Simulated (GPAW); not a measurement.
# Monolayer T-HfS2: surface electronic structure, part 3 of 3

Wanted: the bands by layer, the work function or ionisation potential, and valence spectra of monolayer T-HfS2. Spin–orbit coupling is left out of the bands unless a step names it.

GPAW 26.7.0; DFT, PBEsol, PAW datasets of GPAW, plane waves, scalar-relativistic.

So far, gap on the k-mesh (eV): step 2 (the crystal that the slab is cut from) 1.13.

## 5. Other settings: occupations = "marzari-vanderbilt" and width = 0.01

This step: DFT, PBEsol, PAW datasets of GPAW, plane waves, scalar-relativistic; changed: occupations = "marzari-vanderbilt", width = 0.01 (GPAW 26.7.0).

Some settings are changed to see whether the read-outs move.

Contents of run.py:

```python
import json
import numpy as np
from ase import Atoms
from ase.parallel import paropen
from gpaw import GPAW, PW, FermiDirac, Mixer, MixerDif, setup_paths

setup_paths.insert(0, '.')
atoms = Atoms(['S', 'Hf', 'S'],
              cell=[[3.639664, 0.0, 0.0], [-1.819832, 3.152042, 0.0], [0.0, 0.0, 17.858806]],
              scaled_positions=[[0.333333, 0.666667, 0.580039], [0.0, 0.0, 0.5], [0.666667, 0.333333, 0.419961]],
              pbc=(True, True, True))
params = dict(mode=PW(420),
              xc='PBEsol',
              kpts={'size': (12, 12, 1), 'gamma': True},
              occupations={'name': 'marzari-vanderbilt', 'width': 0.01},
              nbands=-8,
              maxiter=200,
              txt='gs.txt',
              mixer=Mixer(0.05, 8, 80))
atoms.calc = calc = GPAW(**params)
atoms.get_potential_energy()
ef = calc.get_fermi_level()
nk, ns = len(calc.get_ibz_k_points()), calc.get_number_of_spins()
out = dict(free=atoms.get_potential_energy(force_consistent=True), ef=ef, nel=calc.get_number_of_electrons(), cell=atoms.cell[:], frac=atoms.get_scaled_positions(wrap=False),
           eig=[[calc.get_eigenvalues(k, s) for k in range(nk)] for s in range(ns)], forces=atoms.get_forces(apply_constraint=False))
out['v'] = calc.get_electrostatic_potential().mean(axis=(0, 1))
dos = calc.dos(shift_fermi_level=False)
e = ef + np.arange(-30, 12, 0.05)
out['e'], out['dos'] = e - ef, dos.raw_dos(e, width=0.12)
with paropen('out.json', 'w') as f:
    json.dump(out, f, default=lambda a: a.tolist())
```

Started as:

```sh
$ gpaw-setup -f PBEsol S > setup.log
$ gpaw-setup -f PBEsol Hf > setup.log
$ OMP_NUM_THREADS=1 mpirun -n 4 gpaw python run.py > run.log
```

Numbers of over 12 decimals in the logs are rounded to 6 here.

Log:

```text
__  _  _
 | _ |_)|_||  |
 |__||  | ||/\| - 26.7.0

units:  Angstrom and eV
cores:  4
OpenMP: True

Versions:

Paths:

Git-hashes:

OMP_NUM_THREADS: 1

Environment variables:
  GPAW_CPUPY:          False
  GPAW_DEBUG:          False
  GPAW_MPI_BACKEND:    cgpaw
  GPAW_MPI_OPTIONS:    None
  GPAW_NO_C_EXTENSION: False
  GPAW_NO_GPU_MPI:     False
  GPAW_TRACE:          False
  GPAW_USE_GPUS:       False

Input parameters:
  mode=PW(ecut=420.0),
  kpts=MonkhorstPack(size=(12, 12, 1), gamma=True),
  maxiter=200,
  mixer=Pulay(name='pulay', nmaxold=8, beta=0.05, weight=80, sigma=0.015, g_ss=None),
  nbands=-8,
  occupations=Occupations(name='marzari-vanderbilt', width=0.01),
  xc=XC(name='PBEsol')

Diagonalizing LCAO Hamiltonian
Converting LCAO to pw mode

        S

       Hf
            S

Atoms  # Å, Bohr magnetons
|   | symbol |         x |        y |         z |    initial magnetic moments |
|---|--------|-----------|----------|-----------|-----------------------------|
| 0 |      S | -0.000002 | 2.101362 | 10.358804 | ( 0.0000,  0.0000,  0.0000) |
| 1 |     Hf |  0.000000 | 0.000000 |  8.929403 | ( 0.0000,  0.0000,  0.0000) |
| 2 |      S |  1.819834 | 1.050680 |  7.500002 | ( 0.0000,  0.0000,  0.0000) |

Unit cell  # Å
| periodic |         x |        y |         z |   lengths |     angles |
|----------|-----------|----------|-----------|-----------|------------|
|      yes |  3.639664 | 0.000000 |  0.000000 |  3.639664 |  90.000000 |
|      yes | -1.819832 | 3.152042 |  0.000000 |  3.639664 |  90.000000 |
|      yes |  0.000000 | 0.000000 | 17.858806 | 17.858806 | 119.999996 |

Number of symmetries: 2
Symmetry operations  # r_c * U_cc + t_c -> r_c
|   | kind |            matrix            |
|---|------|------------------------------|
| 0 |  E   |  1, 0, 0,  0, 1, 0,  0, 0, 1 |
| 1 |  i   | -1, 0, 0,  0,-1, 0,  0, 0,-1 |

BZ-sampling:
  Number of BZ points: 144
  Number of IBZ points: 74

  Monkhorst-Pack size: [12, 12, 1]
  Monkhorst-Pack shift: [0.041667, 0.041667, 0.0]

K-points  # in reciprocal-cell coordinates
|     |                                coordinates |     weight |
|-----|--------------------------------------------|------------|
|   0 | ( -0.00000000,  -0.00000000,   0.00000000) | 0.00694444 |
|   1 | ( -0.00000000,   0.08333333,   0.00000000) | 0.01388889 |
|   2 | ( -0.00000000,   0.16666667,   0.00000000) | 0.01388889 |
|   3 | ( -0.00000000,   0.25000000,   0.00000000) | 0.01388889 |
|   4 | ( -0.00000000,   0.33333333,   0.00000000) | 0.01388889 |
|   5 | ( -0.00000000,   0.41666667,   0.00000000) | 0.01388889 |
|   6 | ( -0.00000000,   0.50000000,   0.00000000) | 0.00694444 |
|   7 | (  0.08333333,  -0.41666667,   0.00000000) | 0.01388889 |
|   8 | (  0.08333333,  -0.33333333,   0.00000000) | 0.01388889 |
|   9 | (  0.08333333,  -0.25000000,   0.00000000) | 0.01388889 |
| ... |                                            |            |
|  73 | (  0.50000000,   0.50000000,   0.00000000) | 0.00694444 |

Plane wave coefficients: 4056
Cutoff: 420.0 eV

Spin-components: 1 (collinear spins)
Bands:           20
Projectors:      16
Spin-degeneracy: 2
Datatype:        complex128

  Storage: CPU
  Wave functions: 92_896_640 bytes (23_224_160 per core)
  Projectors: 106_831_136 bytes (26_707_784 per core)

Parallelization:
  kpt:    4
  domain: 1
  band:   1

Density:
  Valence electrons: 24.0
  Components: 1
  Grid points: [18 18 90]
  Charge: 0.0  # |e|

Potential:
  Grid points: [18 18 90]

species:
  S:
    name:    Sulfur
    Z:       16.0
    valence: 6
    core:    10
    charge:  0.0  # [|e|]
    compensation charges:
      type: gauss
      rc: 0.24  # [Å]
      lmax: 2
    cutoffs:
      filter: 1.77  # [Å]
      core: 1.66  # [Å]
    projectors
    | kind |    occ | energy [eV] | rcut [Å] |
    |------|--------|-------------|----------|
    |   3s |  2.000 |     -17.192 |    0.974 |
    |   3p |  4.000 |      -6.978 |    0.979 |
    |    s |        |      10.020 |    0.974 |
    |    p |        |      20.234 |    0.979 |
    |    d |        |       0.000 |    0.900 |

    Using partial waves for S as LCAO basis

  Hf:
    name:    Hafnium
    Z:       72.0
    valence: 12
    core:    60
    charge:  0.0  # [|e|]
    compensation charges:
      type: gauss
      rc: 0.41  # [Å]
      lmax: 2
    cutoffs:
      filter: 2.36  # [Å]
      core: 4.02  # [Å]
    projectors
    | kind |    occ | energy [eV] | rcut [Å] |
    |------|--------|-------------|----------|
    |   5s |  2.000 |     -66.855 |    1.397 |
    |   6s |  2.000 |      -5.120 |    1.397 |
    |   5p |  6.000 |     -35.615 |    1.307 |
    |   6p |  0.000 |      -1.375 |    1.307 |
    |   5d |  2.000 |      -2.724 |    1.334 |
    |    d |        |      24.487 |    1.334 |

    Using partial waves for Hf as LCAO basis

Reference energy: -431442.773977  # eV

eigensolver:
  PPCG
  Converge bands: occupied
  niter=2

density mixing:
  Pulay-Mixer
  Linear mixing parameters: 0.05
  Old densities: 8
  Fourier metric: weight=80, sigma=0.015

occupation numbers:
  Marzari-Vanderbilt:
    width: 0.0100  # eV

poisson solver:
  ecut: 3360.0  # eV

xc functional:
  name: PBEsol with 2 nearest neighbor stencil

Initialization done in: 1.083 s

convergence criteria:
- Maximum [total energy] change in last 3 cyles: 0.0005 eV / valence electron
- Maximum integral of absolute [dens]ity change: 0.0001 electrons / valence electron
- Maximum integral of absolute [eigenst]ate change: 4e-08 eV^2 / valence electron
maximum number of iterations: 200

SCF iterations
|iter     |     time |      energy | eigst |  dens |
|---------|----------|-------------|-------|-------|
|iter:   1|       0s |  -22.295499 | -0.04 |       |
|iter:   2|       3s |  -22.128286 | -1.57 | -1.03 |
|iter:   3|       5s |  -21.551039 | -1.34 | -1.08 |
|iter:   4|       7s |  -21.517278 | -2.27 | -1.39 |
|iter:   5|       9s |  -21.500180 | -2.13 | -1.48 |
|iter:   6|      11s |  -21.534024 | -2.35 | -1.73 |
|iter:   7|      13s |  -21.502626 | -2.68 | -1.83 |
|iter:   8|      15s |  -21.502256 | -3.80 | -2.63 |
|iter:   9|      17s |  -21.501735c| -4.07 | -2.74 |
|iter:  10|      19s |  -21.501749c| -4.83 | -3.36 |
|iter:  11|      21s |  -21.501738c| -5.48 | -3.47 |
|iter:  12|      23s |  -21.501738c| -6.07 | -4.08c|
|iter:  13|      25s |  -21.501738c| -6.66 | -4.44c|
|iter:  14|      27s |  -21.501738c| -7.01 | -4.57c|
|iter:  15|      30s |  -21.501738c| -7.50c| -5.35c|

Converged in 15 steps
SCF loop duration: 31.038 s (2.069 s/step)
Energy contributions relative to reference atoms: (reference = -431442.773977)

Energy contributions:
  Kinetic:          18.117207
  Coulomb:         -21.037751
  Zero:             -0.337327
  External:          0.000000
  Xc:              -18.243866
  Entropy:           0.000000
  Spinorbit:         0.000000
  ----------------------------
  Free energy:     -21.501738
  Extrapolated:    -21.501738

dipole moment: (-6.619588, -11.465465, -0.000071)  # |e|*Ang

Fermi level: -2.131
Eigenvalues  # (at kpt = [-0.000, -0.000, 0.000])
| band index |      eig [eV] | occ [0-2] |
|------------|---------------|-----------|
|          0 |       -64.414 |     2.000 |
|        ... |               |           |
|          4 |       -15.478 |     2.000 |
|          5 |       -14.028 |     2.000 |
|          6 |        -6.701 |     2.000 |
|          7 |        -5.322 |     2.000 |
|          8 |        -5.322 |     2.000 |
|          9 |        -3.490 |     2.000 |
|         10 |        -2.644 |     2.000 |
|         11 |        -2.644 |     2.000 |
|         12 |        -0.652 |     0.000 |
|         13 |        -0.652 |     0.000 |
|         14 |         0.155 |     0.000 |
|         15 |         2.725 |     0.000 |
|         16 |         3.142 |     0.000 |
|         17 |         3.142 |     0.000 |
|         18 |         3.307 |     0.000 |
|         19 |         3.905 |     0.000 |

Gap: 1.255 eV
Transition (v -> c):
  (s=0, k=0, n=11, [-0.00, -0.00, 0.00]) -> (s=0, k=73, n=12, [0.50, 0.50, 0.00])
Direct/indirect transitions are different
Direct gap: 1.991 eV
Transition at: (s=0, k=0, n=11, [-0.00, -0.00, 0.00])

Forces  # eV/Ang
|        x |        y |        z |
|----------|----------|----------|
|  0.00001 |  0.00002 | -0.00575 |  # S    0
|  0.00000 |  0.00000 |  0.00000 |  # Hf   1
| -0.00001 | -0.00002 |  0.00575 |  # S    2

Force computation time: 0.141  # s
```

The job ended after 34 s (4 MPI ranks of Arm Neoverse V2, shared host).

Numbers from this step:

```
Fermi energy : -2.131 eV
```

The DOS has structure finer than the step of the table below, so its rows give means over 1 eV, whole bins alone (the curve runs from -14.0 to 5.56 eV). Peaks (eV: height): -11.4: 8.01, -3.3: 5.12, -2.4: 6.4, -1.2: 3.77, -0.5: 2.98, 2.3: 2.48, 4.1: 5.21.

The DOS by E, zero at the valence-band maximum; means over each step:

| E (eV) | DOS (states/eV/cell) |
| --- | --- |
| -13 | 0.224 |
| -12 | 1.82 |
| -11 | 1.96 |
| -10 | 0 |
| -9 | 0 |
| -8 | 0 |
| -7 | 0 |
| -6 | 0 |
| -5 | 0.295 |
| -4 | 1.74 |
| -3 | 3.18 |
| -2 | 3.51 |
| -1 | 2.74 |
| 0 | 0.527 |
| 1 | 0.269 |
| 2 | 1.71 |
| 3 | 1.55 |
| 4 | 2.47 |
| 5 | 1.43 |

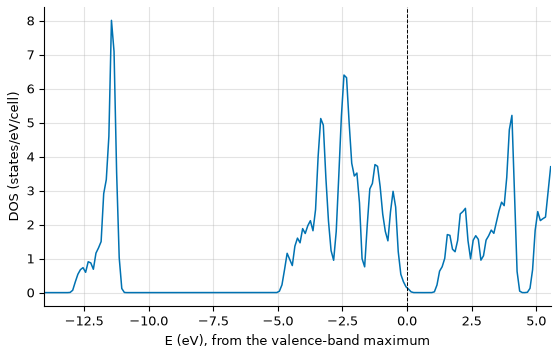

DOS, plotted against E.

Side by side:

| quantity | this run | base run | difference |
| --- | --- | --- | --- |
| gap on the k-mesh (eV) | 1.2549 | 1.2549 | 1.2e-12 |

The ionisation potential, upper vacuum level less the lowest empty level (Kohn–Sham affinity) and gap on the k-mesh move by 0.00 eV at most against the base run, and the converged energy is the same to the last digits.

## 6. Results

| Property | Result |
| --- | --- |
| ionisation potential | 6.41 eV |
| electron affinity (Kohn–Sham) | 5.15 eV |

**Reading.** The valence top of monolayer T-HfS2 lies 6.41 eV below the vacuum and the lowest empty level 5.15 eV. The gap on the path is indirect, from Γ to M. The scalar-relativistic gap is 0.13 eV wider than in the crystal as given, the usual direction, since the bands that disperse along the stacking narrow in few sheets; relaxation of the sheet may add to it. The structure comes from a computed Materials Project entry, not from a measurement. The in-plane lattice is the parent's, not this functional's own, and band edges are sensitive to such strain. Spin–orbit coupling is left out, which matters for the heavy atoms here. The affinity uses the Kohn–Sham gap, which is too small, so the true affinity is lower and the true ionisation potential usually higher.

[Logs are printed without paths, hosts, clocks, repeated set-up lines and the standing remarks that a program may print on its own settings, such as how far it seeks lower states.]

[Hosts, paths, dates, database ids (printed as entryN), source tags and the programs' standing remarks are cut or masked in the printed files.]

[Maps of the electrostatic potential energy from the unnamed code leave out the sawtooth potential of an applied field or a dipole correction, so their vacuum need not be flat; work functions include it.]
